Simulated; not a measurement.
**Si: single-point calculation**

- system: Si (Imma, 2 atoms in the cell)
- method: DFT, PBE, plane waves, PAW, no spin polarisation

The structure derives from an entry of the Crystallography Open Database. Some settings of this run were made unusual or wrong on purpose.

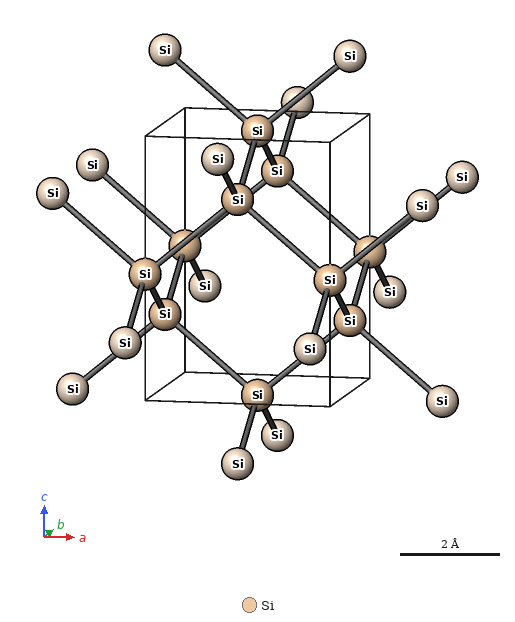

The structure as given in the input (ball-and-stick view of the cell 2 times as large as that of the calculation, set on its symmetry axes, seen slightly off an axis; neighbours outside the cell are drawn fainter). An atom can appear more than once, as a periodic image.

**Input**
```yaml
crystal:
  lattice:
    - [0.0, 2.71547, 2.71547]
    - [2.71547, 0.0, 2.71547]
    - [2.71547, 2.71547, 0.0]
  atoms:
    - { symbol: Si, position: [0.4779043775, 0.4779043775, 0.5220956225] }
    - { symbol: Si, position: [0.7720956225, 0.7720956225, 0.7279043775] }
basis:
  ecutwfc: 420
kpoints:
  mp_grid: { grid: [10, 10, 10] }
hamiltonian:
  xc: pbe
scf:
  occupations: { method: fermi_dirac, width: 2.0 }
  max_iter: 75
output:
  forces: true
  eigenvalues: true
  stress: true
```

Run on 2 threads of Arm Neoverse V1, 24 GiB of memory available, shared host.

Launched with:
```bash
dft run input.yaml --threads 2 --pin off --max-ram 5120MiB --backend cpu --events-out ev --progress --plain --runs-dir out
```

**Log**
```
band count auto-derived: 20 (N_el = 8.0; filled up to band 4; 8 by the electrons, moments and atoms)
Engine: dft, aarch64-unknown-linux-gnu
Pseudopotentials: kind: paw
Pseudopotential: Si, paw, valence charge 4, recommended cutoff 420 eV (normal), Si.paw
Functional definition: PBE
  parameter kappa = 0.804
  parameter beta = 0.06672455060314922
  exchange = pbe_x(kappa = kappa, mu = beta*pi^2/3)
  correlation = pbe_c(beta = beta)
Crystal: 2 atoms, lattice volume = 40.047 Å³
Basis set: ecut = 420 eV, 749 PW (Γ), exchange–correlation on 54×54×54 points (8 copies of the dense FFT grid, shifted against one another)
Bands: 20, of which v1, the nominal top of the filled ones, is band 4 counted from 1 (3 counted from 0)
Symmetry: 8 space group operations
Space group: Imma (ITA 74), of the structure as read, at distance tolerance 3.4e-5 Å
k-points: 171 of 1000
Non-local potential: Si, projectors of the file, l = 0: 2, l = 1: 2, l = 2: 2
PAW form: soft (Blöchl's): semilocal exchange-correlation on the pseudo side does not see the compensation charge
PAW one-centre angular grid: Si, 110 points (default); XC on 64 Gauss nodes
Initial density: superposition of atomic densities (neutral atoms: chi_scale 0, normalization atom), corrected by the library's trained network
Initial wavefunctions: pseudopotential atomic-orbital guess
Functional: x = pbe(κ = 0.804, μ = 0.2195149727645171), c = pbe(β = 0.06672455060314922)
SCF iter   1: F=—  HF=-1276.451919 eV  |F-HF|=—  |Δ(HF+E_count)|=         —  Δρ=1.54e-2  dr2=1.19e-1  ethr=1.77e-3  ⟨swp⟩=5.6  Hψ=19190  notcnv=0
preconditioner: auto → none  [metal: Δε(μ)=0.105 eV  Ē_g=18.156 eV  σ=2.000 eV  W_gap=0.01  n_scr=8 (ndim 8)  ℏωp=16.6 eV  f_vac=0.000  D(μ)=0.87/eV (n_scr^D=0)  sad-step TF]
SCF iter   2: F=—  HF=-1276.434600 eV  |F-HF|=—  |Δ(HF+E_count)|=   1.73e-2  Δρ=9.37e-3  dr2=4.82e-2  ethr=1.48e-3  ⟨swp⟩=1.0  Hψ=4788  notcnv=0
SCF iter   3: F=—  HF=-1276.425241 eV  |F-HF|=—  |Δ(HF+E_count)|=   9.36e-3  Δρ=7.51e-4  dr2=2.59e-4  ethr=6.02e-4  ⟨swp⟩=1.0  Hψ=3420  notcnv=0
SCF iter   4: F=—  HF=-1276.425499 eV  |F-HF|=—  |Δ(HF+E_count)|=   2.58e-4  Δρ=2.98e-4  dr2=4.72e-5  ethr=3.23e-6  ⟨swp⟩=2.7  Hψ=6231  notcnv=0
SCF iter   5: F=—  HF=-1276.425478 eV  |F-HF|=—  |Δ(HF+E_count)|=   2.08e-5  Δρ=7.46e-5  dr2=1.42e-6  ethr=5.89e-7  ⟨swp⟩=1.1  Hψ=3459  notcnv=0
SCF iter   6: F=-1276.425478 eV  HF=-1276.425478 eV  |F-HF|=1.59e-9  |Δ(HF+E_count)|=   3.74e-7  Δρ=4.18e-6  dr2=7.59e-9  ethr=1.25e-9  ⟨swp⟩=7.3  Hψ=17203  notcnv=0
SCF 1 converged in 6 iterations: F = -1276.425478 eV  dr2 = 7.59e-9
  greatest PAW one-centre occupation: 0.648 electrons in one spin orbital (limit 2), on the Si atom at site 1 (counted from 0), in its partial waves of l = 0
SCF converged after 6 iterations
Free energy (F): -1276.425478 eV
Harris-Foulkes:  -1276.425478 eV  (|F-HF|=1.59e-9)
Internal energy: -1264.777693 eV  (E = F + TS)
E sigma→0 (E₀):  -1270.601585 eV
Entropy (-TS):   -11.647785 eV (-5823.893 meV/atom)
Fermi energy:    6.030266 eV
--- Per-component energies (eV) ---
  E_band       = 14.068073
  E_kinetic    = 86.288904
  E_local      = -53.462105  (includes V_loc(G=0)·N_el)
  E_nonlocal   = 52.125014
  E_hartree    = 13.343789
  E_xc         = -109.989569
  E_vxc        = -92.919704  (∫ρ·V_xc dr)
  E_paw        = -1025.240083  (= ΣΔE_a)
  E_vpaw       = -4.651900  (= ΣTr[D̂ρ^β])
  E_aug_tail   = 0.000013  (compensation charges beyond the density's cutoff)
  E_ewald      = -227.843656
  E_smearing   = -11.647785  (= −TS)
  E_closure    = 0.000000  (closes the sum)
  Σ components = -1276.425478   (vs F -1276.425478, Δ=0.00e0)
--- Forces (eV/Å), atoms counted from 1 ---
  atom   1  Si     0.00000000     0.00000000     1.79018273
  atom   2  Si    -0.00000000     0.00000000    -1.79018273
  max |Σ_I F_I| component: 4.44e-16 eV/Å
--- Stress (GPa, compression-positive) ---
       18.676429     -11.792116      -0.000000
      -11.792116      18.676429       0.000000
        0.000000       0.000000      15.227187
  P = ⅓ Tr σ = 17.5267 GPa (175.267 kbar)
--- Band table (eV; the first three rows and the last of 171) ---
  k-point 0: bands = ["-5.9704", "4.9236", "6.1225", "7.0740", "7.9908", "8.4785", "9.2492", "9.2689", "13.7393", "13.8397", "14.0592", "16.6050", "17.3467", "18.0785", "21.3711", "28.5146", "28.5960", "29.9407", "30.2796", "30.5435"]
  k-point 1: bands = ["-5.8456", "4.8094", "5.1903", "6.3799", "8.1885", "8.6743", "9.4888", "10.2937", "13.4573", "13.6727", "14.5206", "16.3588", "17.9402", "18.7720", "22.1565", "27.4749", "27.8527", "28.4038", "29.6151", "29.7830"]
  k-point 2: bands = ["-5.4799", "3.3283", "4.5544", "5.9323", "7.9867", "8.8479", "9.9125", "12.0893", "13.1944", "13.5889", "15.1830", "16.5653", "19.5467", "20.3400", "23.6848", "25.0812", "25.8178", "26.2463", "29.5070", "29.7374"]
  k-point 170: bands = ["-2.4744", "-1.1235", "2.7331", "3.4993", "6.2924", "7.2975", "15.9295", "16.2155", "17.0876", "17.1889", "17.5043", "17.7417", "19.7484", "20.4638", "24.2262", "24.9678", "25.5162", "25.7825", "25.9990", "27.0196"]
```

**Outcome**

| quantity | value |
| --- | --- |
| outcome | converged |
| space group (tolerance 0.01 Å) | Imma (74) |
| electrons treated | 8 |
| free energy | −1276.4255 eV |
| Fermi energy | 6.030 eV |
| gap on the k-point mesh | none (metallic) |
| pressure | 17.53 GPa |
| largest force (length of the vector) | 1.790 eV/Å |
| wall time | 3.2 s (CPU time 6.3 s) |
| peak memory | 0.37 GiB |

This input holds a deliberate fault: a smearing of electronvolts (`scf.occupations`). So wide a smearing fills empty bands and washes out gaps and moments. The program still converged, but the numbers can't be taken as results for the intended system.
